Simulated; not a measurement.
## Run report: NiSi, geometry relaxation (part 1 of 2)

NiSi (P4/nmm, 4 atoms in the cell), computed with DFT, r2SCAN, plane waves, PAW, no spin polarisation.

The structure derives from an entry of the Crystallography Open Database.

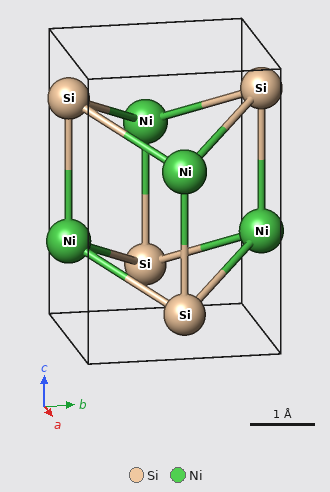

**Figure 1.** The input geometry (ball-and-stick view of the cell of the calculation, seen slightly off an axis).

**Input**
```yaml
crystal:
  lattice:
    - [3.1140303343, 0.0, 0.0]
    - [0.0, 3.1140303343, 0.0]
    - [0.0, 0.0, 4.6748234858]
  atoms:
    - { symbol: Si, position: [0.5, 0.0, 0.8439952066] }
    - { symbol: Si, position: [0.0, 0.5, 0.1560047934] }
    - { symbol: Ni, position: [0.5, 0.0, 0.3432993657] }
    - { symbol: Ni, position: [0.0, 0.5, 0.6567006343] }
basis:
  ecutwfc: "700 eV"
kpoints:
  mp_grid: { grid: [14, 14, 10] }
hamiltonian:
  xc: r2scan
scf:
  occupations: { method: gaussian, width: 0.1 }
  mixing: { algorithm: msr1, beta: 0.2 }
output:
  forces: true
  eigenvalues: true
  stress: true
relax:
  adjacent_minimum: "off"
  f_tol: 0.01
  max_steps: 80
  cell: { stress_tol: 0.05 }
```

Run on 1 thread of Intel Xeon (Granite Rapids), 192 GiB of memory available, shared host.

Launch command:
```bash
dft run input.yaml --threads 1 --pin off --max-ram 3072MiB --backend cpu --events-out ev --progress --plain --runs-dir out
```

**Output**
```
Engine: dft, x86_64-unknown-linux-gnu
Pseudopotentials: kind: paw
Pseudopotential: Si, paw, valence charge 4, recommended cutoff 500 eV (meta_gga), Si.paw
Pseudopotential: Ni, paw, valence charge 18, recommended cutoff 500 eV (meta_gga), Ni.paw
Functional definition: r2SCAN
  parameter k0 = 0.174
  parameter k1 = 0.065
  parameter a1 = 4.9479
  exchange = r2scan_x(k0 = k0, k1 = k1, a1 = a1)
  correlation = r2scan_c
Crystal: 4 atoms, lattice volume = 45.333 Å³
Basis set: ecut = 700 eV, 1917 PW (Γ), exchange–correlation on 108×108×180 points (64 copies of the dense FFT grid, shifted against one another)
Bands: 27, of which v1, the nominal top of the filled ones, is band 22 counted from 1 (21 counted from 0)
Symmetry: 16 space group operations
Space group: P4/nmm (ITA 129), of the structure as read, at distance tolerance 3.6e-5 Å
k-points: 216 of 1960
Non-local potential: Si, projectors of the file, l = 0: 2, l = 1: 2, l = 2: 2
Non-local potential: Ni, projectors of the file, l = 0: 3, l = 1: 2, l = 2: 3, l = 3: 1
PAW form: soft (Blöchl's): semilocal exchange-correlation on the pseudo side does not see the compensation charge
PAW frozen core: Si, regenerated for the run's functional (the file was generated under x = pbe(κ = 0.804, μ = 0.2195149727645171), c = pbe(β = 0.06672455060314922))
PAW frozen core: Ni, regenerated for the run's functional (the file was generated under x = pbe(κ = 0.804, μ = 0.2195149727645171), c = pbe(β = 0.06672455060314922))
PAW one-centre angular grid: Si, 302 points (default); XC on 160 Gauss nodes
PAW one-centre angular grid: Ni, 590 points (default); XC on 160 Gauss nodes
Initial density: superposition of atomic densities (neutral atoms: chi_scale 0, normalization atom), corrected by the library's trained network
Initial wavefunctions: pseudopotential atomic-orbital guess
Functional: x = r2scan, c = r2scan; τ floored in thin density (d = 2e-4 eV/Å³)
SCF iter   1: F=—  HF=-12970.259632 eV  |F-HF|=—  |Δ(HF+E_count)|=         —  Δρ=3.16e-2  dr2=3.93e-1  dr2_τ=1.19e-1  ethr=1.77e-3  ⟨swp⟩=4.9  Hψ=27164  notcnv=0
preconditioner: auto → Kerker (q_TF=auto, 2.715 Å⁻¹)  [metal: Δε(μ)=0.013 eV  Ē_g=8.121 eV  σ=0.100 eV  W_gap=0.07  n_scr=16 (ndim 8)  ℏωp=29.2 eV  f_vac=0.000  D(μ)=0.94/eV (n_scr^D=2)]
SCF iter   2: F=—  HF=-12970.377530 eV  |F-HF|=—  |Δ(HF+E_count)|=   1.18e-1  Δρ=1.22e-2  dr2=7.03e-2  dr2_τ=1.81e-3  ethr=8.92e-4  ⟨swp⟩=2.9  Hψ=9293  notcnv=0  defer=149
SCF iter   3: F=—  HF=-12970.370273 eV  |F-HF|=—  |Δ(HF+E_count)|=   7.26e-3  Δρ=6.33e-3  dr2=2.07e-2  dr2_τ=1.43e-4  ethr=1.60e-4  ⟨swp⟩=1.3  Hψ=5800  notcnv=0  defer=149
SCF iter   4: F=—  HF=-12970.365973 eV  |F-HF|=—  |Δ(HF+E_count)|=   4.30e-3  Δρ=3.65e-3  dr2=2.74e-3  dr2_τ=2.68e-5  ethr=4.70e-5  ⟨swp⟩=2.1  Hψ=7796  notcnv=0  defer=149
SCF iter   5: F=—  HF=-12970.366728 eV  |F-HF|=—  |Δ(HF+E_count)|=   7.55e-4  Δρ=3.26e-3  dr2=2.73e-3  dr2_τ=1.90e-5  ethr=6.23e-6  ⟨swp⟩=2.0  Hψ=11207  notcnv=0  defer=149
SCF iter   6: F=—  HF=-12970.366221 eV  |F-HF|=—  |Δ(HF+E_count)|=   5.07e-4  Δρ=1.83e-3  dr2=8.54e-4  dr2_τ=4.42e-6  ethr=6.20e-6  ⟨swp⟩=1.3  Hψ=6371  notcnv=0  defer=149
SCF iter   7: F=—  HF=-12970.365978 eV  |F-HF|=—  |Δ(HF+E_count)|=   2.43e-4  Δρ=2.70e-4  dr2=1.70e-5  dr2_τ=2.04e-7  ethr=1.94e-6  ⟨swp⟩=2.2  Hψ=8226  notcnv=0  defer=149
SCF iter   8: F=—  HF=-12970.365972 eV  |F-HF|=—  |Δ(HF+E_count)|=   5.82e-6  Δρ=1.01e-4  dr2=3.19e-6  dr2_τ=8.47e-9  ethr=3.86e-8  ⟨swp⟩=2.0  Hψ=10458  notcnv=0  defer=149
SCF iter   9: F=—  HF=-12970.365971 eV  |F-HF|=—  |Δ(HF+E_count)|=   6.80e-7  Δρ=2.72e-5  dr2=2.19e-7  dr2_τ=1.14e-9  ethr=7.25e-9  ⟨swp⟩=2.0  Hψ=7874  notcnv=0  defer=149
SCF iter  10: F=-12970.365971 eV  HF=-12970.365971 eV  |F-HF|=2.07e-9  |Δ(HF+E_count)|=   1.54e-8  Δρ=3.26e-6  dr2=6.48e-9  dr2_τ=6.68e-11  ethr=2.27e-10  ⟨swp⟩=8.9  Hψ=31768  notcnv=0
SCF 1 converged in 10 iterations: F = -12970.365971 eV  dr2 = 6.48e-9
  greatest PAW one-centre occupation: 1.001 electrons in one spin orbital (limit 2), on the Ni atom at site 3 (counted from 0), in its partial waves of l = 1
relax step   1: F+E_penalty+E_count = -12970.36597145 eV  Δ(F+E_penalty+E_count) = +0.000e0 eV  max|allowed force component| = 2.430e-2 eV/Å  Δτ_max = 0.0000 Å  P = +0.254 GPa  Ω = 45.333 Å³  (10 SCF iters, dr2 threshold 1.00e-7 eV, accepted)
Crystal: 4 atoms, lattice volume = 45.383 Å³
Initial density: handed on by an earlier stage of this run
Initial wavefunctions: those handed on with the density
iter 1 solved again at ethr=5.67e-8 eV; its pass at ethr=3.10e-3 eV (dr2=2.50e-5 eV) is discarded
SCF iter   1: F=—  HF=-12970.366259 eV  |F-HF|=—  |Δ(HF+E_count)|=         —  Δρ=2.21e-4  dr2=2.16e-5  dr2_τ=7.55e-5  ethr=5.67e-8  ⟨swp⟩=3.5  Hψ=32910  notcnv=0
preconditioner: auto → Kerker (q_TF=auto, 2.714 Å⁻¹)  [metal: Δε(μ)=0.029 eV  Ē_g=7.996 eV  σ=0.100 eV  W_gap=0.16  n_scr=16 (ndim 8)  ℏωp=29.2 eV  f_vac=0.000  D(μ)=1.03/eV (n_scr^D=6)]
SCF iter   2: F=—  HF=-12970.366346 eV  |F-HF|=—  |Δ(HF+E_count)|=   8.70e-5  Δρ=1.68e-4  dr2=1.13e-5  dr2_τ=1.74e-7  ethr=4.91e-8  ⟨swp⟩=2.0  Hψ=10591  notcnv=0
SCF iter   3: F=—  HF=-12970.366347 eV  |F-HF|=—  |Δ(HF+E_count)|=   7.59e-7  Δρ=2.03e-4  dr2=1.09e-5  dr2_τ=1.05e-7  ethr=2.57e-8  ⟨swp⟩=2.0  Hψ=8089  notcnv=0
SCF iter   4: F=—  HF=-12970.366345 eV  |F-HF|=—  |Δ(HF+E_count)|=   1.42e-6  Δρ=8.92e-5  dr2=2.74e-6  dr2_τ=3.75e-8  ethr=2.48e-8  ⟨swp⟩=1.9  Hψ=7730  notcnv=0
SCF iter   5: F=—  HF=-12970.366345 eV  |F-HF|=—  |Δ(HF+E_count)|=   3.04e-7  Δρ=4.50e-5  dr2=5.89e-7  dr2_τ=3.21e-9  ethr=6.24e-9  ⟨swp⟩=2.3  Hψ=8781  notcnv=0
SCF iter   6: F=-12970.366345 eV  HF=-12970.366345 eV  |F-HF|=2.91e-8  |Δ(HF+E_count)|=   1.31e-8  Δρ=1.56e-5  dr2=8.50e-8  dr2_τ=4.66e-10  ethr=9.09e-10  ⟨swp⟩=6.0  Hψ=30438  notcnv=0
SCF 2 converged in 6 iterations: F = -12970.366345 eV  dr2 = 8.50e-8
relax step   2: F+E_penalty+E_count = -12970.36634489 eV  Δ(F+E_penalty+E_count) = -3.734e-4 eV  max|allowed force component| = 2.071e-2 eV/Å  Δτ_max = 0.0004 Å  P = +0.115 GPa  Ω = 45.383 Å³  energy of the carried Pulay correction = -3.938e-6 eV  (6 SCF iters, dr2 threshold 4.00e-7 eV, accepted)
Crystal: 4 atoms, lattice volume = 45.442 Å³
iter 1 solved again at ethr=3.17e-7 eV; its pass at ethr=3.10e-3 eV (dr2=1.39e-4 eV) is discarded
SCF iter   1: F=—  HF=-12970.366417 eV  |F-HF|=—  |Δ(HF+E_count)|=         —  Δρ=5.78e-4  dr2=1.19e-4  dr2_τ=3.74e-4  ethr=3.17e-7  ⟨swp⟩=3.3  Hψ=32853  notcnv=0
preconditioner: auto → Kerker (q_TF=auto, 2.714 Å⁻¹)  [metal: Δε(μ)=0.018 eV  Ē_g=7.991 eV  σ=0.100 eV  W_gap=0.10  n_scr=16 (ndim 8)  ℏωp=29.1 eV  f_vac=0.000  D(μ)=1.06/eV (n_scr^D=6)]
SCF iter   2: F=—  HF=-12970.366750 eV  |F-HF|=—  |Δ(HF+E_count)|=   3.33e-4  Δρ=4.21e-4  dr2=6.07e-5  dr2_τ=1.16e-6  ethr=2.70e-7  ⟨swp⟩=2.0  Hψ=10596  notcnv=0
SCF iter   3: F=—  HF=-12970.366747 eV  |F-HF|=—  |Δ(HF+E_count)|=   2.69e-6  Δρ=3.31e-4  dr2=4.05e-5  dr2_τ=5.66e-7  ethr=1.38e-7  ⟨swp⟩=2.6  Hψ=8533  notcnv=0
SCF iter   4: F=—  HF=-12970.366743 eV  |F-HF|=—  |Δ(HF+E_count)|=   4.59e-6  Δρ=1.52e-4  dr2=1.00e-5  dr2_τ=2.34e-7  ethr=9.20e-8  ⟨swp⟩=1.2  Hψ=6109  notcnv=0
SCF iter   5: F=—  HF=-12970.366742 eV  |F-HF|=—  |Δ(HF+E_count)|=   7.37e-7  Δρ=1.00e-4  dr2=2.28e-6  dr2_τ=2.11e-8  ethr=2.28e-8  ⟨swp⟩=2.1  Hψ=8872  notcnv=0
SCF iter   6: F=-12970.366742 eV  HF=-12970.366742 eV  |F-HF|=1.37e-7  |Δ(HF+E_count)|=   4.87e-7  Δρ=2.61e-5  dr2=2.21e-7  dr2_τ=6.65e-9  ethr=9.09e-10  ⟨swp⟩=4.9  Hψ=32762  notcnv=0
SCF 3 converged in 6 iterations: F = -12970.366742 eV  dr2 = 2.21e-7
relax step   3: F+E_penalty+E_count = -12970.36674228 eV  Δ(F+E_penalty+E_count) = -3.974e-4 eV  max|allowed force component| = 1.167e-2 eV/Å  Δτ_max = 0.0011 Å  P = +0.003 GPa  Ω = 45.442 Å³  energy of the carried Pulay correction = -8.599e-6 eV  (6 SCF iters, dr2 threshold 4.00e-7 eV, accepted)
Crystal: 4 atoms, lattice volume = 45.465 Å³
iter 1 solved again at ethr=1.74e-7 eV; its pass at ethr=3.10e-3 eV (dr2=7.67e-5 eV) is discarded
SCF iter   1: F=—  HF=-12970.366621 eV  |F-HF|=—  |Δ(HF+E_count)|=         —  Δρ=3.33e-4  dr2=6.66e-5  dr2_τ=1.83e-4  ethr=1.74e-7  ⟨swp⟩=2.0  Hψ=27670  notcnv=0
preconditioner: auto → Kerker (q_TF=auto, 2.713 Å⁻¹)  [metal: Δε(μ)=0.020 eV  Ē_g=7.987 eV  σ=0.100 eV  W_gap=0.12  n_scr=16 (ndim 8)  ℏωp=29.1 eV  f_vac=0.000  D(μ)=1.06/eV (n_scr^D=6)]
SCF iter   2: F=—  HF=-12970.366739 eV  |F-HF|=—  |Δ(HF+E_count)|=   1.18e-4  Δρ=1.89e-4  dr2=2.18e-5  dr2_τ=2.99e-7  ethr=1.51e-7  ⟨swp⟩=2.0  Hψ=10441  notcnv=0
SCF iter   3: F=—  HF=-12970.366734 eV  |F-HF|=—  |Δ(HF+E_count)|=   5.04e-6  Δρ=1.22e-4  dr2=1.14e-5  dr2_τ=1.12e-7  ethr=4.95e-8  ⟨swp⟩=1.0  Hψ=5832  notcnv=0
SCF iter   4: F=—  HF=-12970.366735 eV  |F-HF|=—  |Δ(HF+E_count)|=   9.26e-7  Δρ=4.97e-5  dr2=7.91e-7  dr2_τ=4.96e-9  ethr=2.60e-8  ⟨swp⟩=2.1  Hψ=8352  notcnv=0
SCF iter   5: F=—  HF=-12970.366734 eV  |F-HF|=—  |Δ(HF+E_count)|=   1.02e-6  Δρ=5.07e-5  dr2=6.62e-7  dr2_τ=9.62e-9  ethr=1.80e-9  ⟨swp⟩=2.0  Hψ=10183  notcnv=0
SCF iter   6: F=—  HF=-12970.366734 eV  |F-HF|=—  |Δ(HF+E_count)|=   9.89e-8  Δρ=8.02e-6  dr2=2.54e-8  dr2_τ=8.32e-10  ethr=1.51e-9  ⟨swp⟩=2.0  Hψ=8213  notcnv=0
SCF iter   7: F=—  HF=-12970.366734 eV  |F-HF|=—  |Δ(HF+E_count)|=  8.89e-10  Δρ=5.40e-6  dr2=8.63e-9  dr2_τ=6.04e-11  ethr=1.93e-11  ⟨swp⟩=5.2  Hψ=26692  notcnv=0
SCF iter   8: F=-12970.366734 eV  HF=-12970.366734 eV  |F-HF|=1.94e-9  |Δ(HF+E_count)|=   1.34e-9  Δρ=2.66e-6  dr2=2.41e-9  dr2_τ=7.85e-12  ethr=1.93e-11  ⟨swp⟩=5.0  Hψ=22190  notcnv=0
SCF 4 converged in 8 iterations: F = -12970.366734 eV  dr2 = 2.41e-9
relax step   4: F+E_penalty+E_count = -12970.36673407 eV  Δ(F+E_penalty+E_count) = +8.212e-6 eV  max|allowed force component| = 8.635e-3 eV/Å  Δτ_max = 0.0013 Å  P = -0.140 GPa  Ω = 45.465 Å³  energy of the carried Pulay correction = -1.046e-5 eV  (8 SCF iters, dr2 threshold 8.51e-9 eV, rejected (line search))
Crystal: 4 atoms, lattice volume = 45.440 Å³
iter 1 solved again at ethr=5.79e-8 eV; its pass at ethr=3.10e-3 eV (dr2=2.55e-5 eV) is discarded
SCF iter   1: F=—  HF=-12970.366722 eV  |F-HF|=—  |Δ(HF+E_count)|=         —  Δρ=2.18e-4  dr2=1.98e-5  dr2_τ=5.06e-5  ethr=5.79e-8  ⟨swp⟩=2.0  Hψ=27916  notcnv=0
preconditioner: auto → Kerker (q_TF=auto, 2.714 Å⁻¹)  [metal: Δε(μ)=0.021 eV  Ē_g=7.991 eV  σ=0.100 eV  W_gap=0.12  n_scr=16 (ndim 8)  ℏωp=29.1 eV  f_vac=0.000  D(μ)=1.06/eV (n_scr^D=6)]
SCF iter   2: F=—  HF=-12970.366760 eV  |F-HF|=—  |Δ(HF+E_count)|=   3.81e-5  Δρ=9.59e-5  dr2=4.32e-6  dr2_τ=1.13e-7  ethr=4.50e-8  ⟨swp⟩=2.0  Hψ=10247  notcnv=0
SCF iter   3: F=—  HF=-12970.366756 eV  |F-HF|=—  |Δ(HF+E_count)|=   4.17e-6  Δρ=6.95e-5  dr2=2.59e-6  dr2_τ=2.11e-8  ethr=9.82e-9  ⟨swp⟩=1.0  Hψ=5832  notcnv=0
SCF iter   4: F=—  HF=-12970.366756 eV  |F-HF|=—  |Δ(HF+E_count)|=   1.77e-7  Δρ=2.18e-5  dr2=1.48e-7  dr2_τ=2.22e-9  ethr=5.88e-9  ⟨swp⟩=2.0  Hψ=8643  notcnv=0
SCF iter   5: F=—  HF=-12970.366756 eV  |F-HF|=—  |Δ(HF+E_count)|=   8.77e-9  Δρ=3.56e-6  dr2=5.72e-9  dr2_τ=2.40e-10  ethr=3.36e-10  ⟨swp⟩=2.2  Hψ=10154  notcnv=0
SCF iter   6: F=—  HF=-12970.366756 eV  |F-HF|=—  |Δ(HF+E_count)|=   3.62e-9  Δρ=2.04e-6  dr2=1.50e-9  dr2_τ=2.13e-11  ethr=1.30e-11  ⟨swp⟩=2.0  Hψ=9817  notcnv=0
SCF iter   7: F=—  HF=-12970.366756 eV  |F-HF|=—  |Δ(HF+E_count)|=   1.52e-9  Δρ=2.11e-6  dr2=1.51e-9  dr2_τ=5.58e-12  ethr=3.40e-12  ⟨swp⟩=2.0  Hψ=9000  notcnv=0
SCF iter   8: F=—  HF=-12970.366756 eV  |F-HF|=—  |Δ(HF+E_count)|=  1.44e-10  Δρ=1.21e-6  dr2=4.41e-10  dr2_τ=5.52e-12  ethr=3.40e-12  ⟨swp⟩=2.0  Hψ=8818  notcnv=0
SCF iter   9: F=—  HF=-12970.366756 eV  |F-HF|=—  |Δ(HF+E_count)|=  4.37e-11  Δρ=3.87e-7  dr2=5.12e-11  dr2_τ=3.37e-13  ethr=1.00e-12  ⟨swp⟩=1.6  Hψ=7955  notcnv=0
SCF iter  10: F=-12970.366756 eV  HF=-12970.366756 eV  |F-HF|=0.00e0  |Δ(HF+E_count)|=  1.82e-12  Δρ=6.87e-8  dr2=1.18e-12  dr2_τ=2.64e-14  ethr=1.00e-12  ⟨swp⟩=5.0  Hψ=24895  notcnv=0
SCF 5 converged in 10 iterations: F = -12970.366756 eV  dr2 = 1.18e-12
```

Timing: the run behind this (4 atoms in its input) took 3 min of wall time on one thread of Intel Xeon 6975P-C (Granite Rapids). The machine was shared with other jobs. The program was a development build.
